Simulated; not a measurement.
**CH₃AlF₂Si: reading failed and doubtful runs**

Aim: try 3 inputs for CH₃AlF₂Si as typed, read how each ends, and find what has to change.

Method: the settings change from run to run; program: unnamed code, Gaussian basis.

**1. The relaxed structure**

The geometry comes from an earlier relaxation with PBE0-D4 in a triple-zeta def2 set; it is a stationary point, not always the lowest conformer.

8 atoms, charge 0, spin multiplicity 1.

Atoms are counted from 1 here; the program's logs count them from 0.

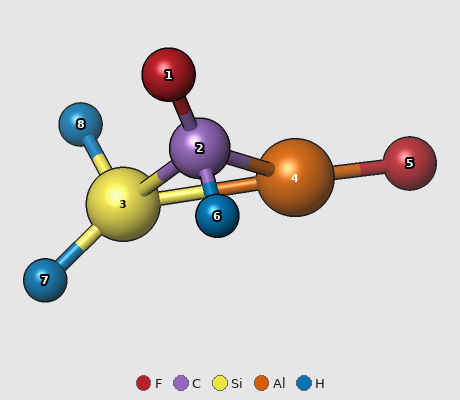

The structure; fluorine red, carbon purple, silicon yellow, aluminium orange, hydrogen blue; atoms are numbered from 1 in the order of the file.

**2. Input 1**

Contents of in.yaml:

```yaml
crystal:
  periodic: [false, false, false]
  atoms:
    - {symbol: F, position_ang: [-1.141997, 0.115081, 1.838682]}
    - {symbol: C, position_ang: [-0.361489, 0.376445, 0.746354]}
    - {symbol: Si, position_ang: [0.763152, -0.904929, -0.155840]}
    - {symbol: Al, position_ang: [-0.452878, 0.850462, -1.136166]}
    - {symbol: F, position_ang: [-1.202082, 1.762047, -2.278579]}
    - {symbol: H, position_ang: [0.375368, 1.174154, 1.006743]}
    - {symbol: H, position_ang: [2.106077, -1.275167, 0.374105]}
    - {symbol: H, position_ang: [0.006049, -2.155295, -0.451100]}
basis:
  gaussian: {orbitals: aug-cc-pVDZ}
magnetization: {spin_polarized: true, initial_magnetization: 4}
hamiltonian: {xc: {name: r2SCAN}}
output: {forces: true}
```

On the command line:

```console
> dft run in.yaml --threads 2 --pin off --events-out ev --progress --plain --max-ram 4352MiB
```

The log of the run (excerpt; [...] marks lines left out):

```text
Functional definition: r2SCAN
  name "r2SCAN"
  cite "Furness, Kaplan, Ning, Perdew & Sun, J. Phys. Chem. Lett. 11, 8208 (2020) doi:10.1021/acs.jpclett.0c02405"
  cite "Furness, Kaplan, Ning, Perdew & Sun, J. Phys. Chem. Lett. 11, 9248 (2020) doi:10.1021/acs.jpclett.0c03077"
  parent r2scan
[...]
1439 factors; their error is unknown
[...]
mean field -20983.70386510 eV, -771.1368937772 hartree, gradient 3.1e-5 eV, S^2 6.010535; 0 other end points of the search recorded, 0 dependent functions left out
[...]
reference -20983.70391902 eV, -771.1368957587 hartree; 29, 25 occupied and 121, 125 virtual orbitals, 1439 factors
Total energy: -20983.70391902 eV, -771.1368957587 hartree
Atom 0 at    -1.141997     0.115081     1.838682 Å, force    -0.389342    -0.500320    -0.924648 eV/Å
Atom 1 at    -0.361489     0.376445     0.746354 Å, force     2.226410     1.390932     3.886536 eV/Å
Atom 2 at     0.763152    -0.904929    -0.155840 Å, force     0.329243    -3.623058    -0.688135 eV/Å
Atom 3 at    -0.452878     0.850462    -1.136166 Å, force    -0.778321     0.936515    -2.973824 eV/Å
Atom 4 at    -1.202082     1.762047    -2.278579 Å, force    -1.003965     1.233258    -1.041542 eV/Å
Atom 5 at     0.375368     1.174154     1.006743 Å, force    -0.758512     0.200383     0.866270 eV/Å
Atom 6 at     2.106077    -1.275167     0.374105 Å, force     0.283259     0.543590     0.624989 eV/Å
Atom 7 at     0.006049    -2.155295    -0.451100 Å, force     0.091227    -0.181300     0.250355 eV/Å
Dipole moment:     0.457723    -0.275623     0.610824 e Å
```

It took 13 s on 2 threads of Arm Neoverse V2, shared host; peak memory 0.31 GiB.

**Diagnosis.** The run converged, but a converged run isn't a right one. The spin is set far too high for this molecule. It asks for 4 unpaired electrons; the ground state has 0. Its energy belongs to an excited spin state, not the ground state. Fix: set initial_magnetization back to that of the ground state.

**3. Input 2**

Contents of in.yaml:

```yaml
crystal:
  periodic: [false, false, false]
  atoms:
    - {symbol: F, position_ang: [-1.132851, 0.100888, 1.844765]}
    - {symbol: C, position_ang: [-0.333328, 0.402438, 0.768362]}
    - {symbol: Si, position_ang: [0.732668, -0.889791, -0.150248]}
    - {symbol: Al, position_ang: [-0.417886, 0.820448, -1.171900]}
    - {symbol: F, position_ang: [-1.257251, 1.737878, -2.248035]}
    - {symbol: H, position_ang: [0.388249, 1.124618, 0.987164]}
    - {symbol: H, position_ang: [2.133789, -1.290259, 0.403842]}
    - {symbol: H, position_ang: [-0.033115, -2.202523, -0.410472]}
basis:
  gaussian: {orbitals: aug-cc-pVTZ, final_grid: {core_spheres: 1, valence_spheres: 1, degree: 1}}
hamiltonian: {xc: {name: PBE}}
```

Same command.

The log of the run (excerpt; [...] marks lines left out):

```text
Functional definition: PBE
  name "PBE"
  cite "Perdew, Burke & Ernzerhof, Phys. Rev. Lett. 77, 3865 (1996) doi:10.1103/PhysRevLett.77.3865"
  parent pbe
[...]
1487 factors; their error is unknown
[...]
a density is far from that of the atoms, so the factors are made again for it
2940 factors; integrals over basis functions are off by at most 1.7e-4 eV
[...]
mean field -21361.75745057 eV, -785.0301067891 hartree, gradient 2.0e-5 eV, S^2 0.000000; 0 other end points of the search recorded, 0 dependent functions left out
reference -21361.75754908 eV, -785.0301104094 hartree; 27, 27 occupied and 280, 280 virtual orbitals, 2940 factors
Total energy: -21361.75754908 eV, -785.0301104094 hartree
```

Run time: 34 s. Hardware: 2 threads of Arm Neoverse V2, shared host; peak memory 1.6 GiB.

**Diagnosis.** The run converged, but a converged run isn't a right one. The integration grid is far too coarse. Its coordinates are also moved off the relaxed structure. Its energy carries the error of the grid. Fix: drop final_grid and take the default grid.

**4. Input 3**

Contents of in.yaml:

```yaml
crystal:
  periodic: [false, false, false]
  atoms:
    - {symbol: F, position_ang: [-1.141997, 0.115081, 1.838682]}
    - {symbol: C, position_ang: [-0.361489, 0.376445, 0.746354]}
    - {symbol: Si, position_ang: [0.763152, -0.904929, -0.155840]}
    - {symbol: Al, position_ang: [-0.452878, 0.850462, -1.136166]}
    - {symbol: F, position_ang: [-1.202082, 1.762047, -2.278579]}
    - {symbol: H, position_ang: [0.375368, 1.174154, 1.006743]}
    - {symbol: H, position_ang: [2.106077, -1.275167, 0.374105]}
    - {symbol: H, position_ang: [0.006049, -2.155295, -0.451100]}
basis:
  gaussian: {orbitals: def2-TZVP}
magnetization: {spin_polarized: true, initial_magnetization: 0}
hamiltonian: {xc: {name: B2PLYP}, dispersion: d2}
output: {forces: true}
```

Launched as before.

The log of the run:

```text
Error: YAML parse error: error: line 15 column 47: hamiltonian.dispersion: `d2` is not `none`, `rvv10`, `d3bj`, `d3bjatm`, `d4` or a map `{method: …, s8: …, a1: …, a2_bohr: …}` (numbers without units, a2 in bohr) or `{method: …, functional: …}`
  --> <input>:15:47
   |
13 |   gaussian: {orbitals: def2-TZVP}
14 | magnetization: {spin_polarized: true, initial_magnetization: 0}
15 | hamiltonian: {xc: {name: B2PLYP}, dispersion: d2}
   |                                               ^ hamiltonian.dispersion: `d2` is not `none`, `rvv10`, `d3bj`, `d3bjatm`, `d4` or a map `{method: …, s8: …, a1: …, a2_bohr: …}` (numbers without units, a2 in bohr) or `{method: …, functional: …}`
16 | output: {forces: true}
   |
```

Run time: 0.05 s. Hardware: 2 threads of Arm Neoverse V2, shared host.

Diagnosis: The program refused the input. d2 isn't among the dispersion terms that the program offers. To mend it, name d3bj, d3bjatm, d4 or rvv10, or leave the key out.

**5. Summary**

```csv
input,level,ended,cause,time
1,r2SCAN/aug-cc-pVDZ,converged,the spin is set far too high for this molecule,13 s
2,PBE/aug-cc-pVTZ,converged,the integration grid is far too coarse,34 s
3,B2PLYP/def2-TZVP,refused,d2 isn't among the dispersion terms that the program offers,0.05 s
```

**Reading.** 2 converged, 1 refused. A refusal costs next to no computing time. The dangerous case is the input that converges on a wrong geometry, charge, spin, basis or grid: often only a look at the input shows it.
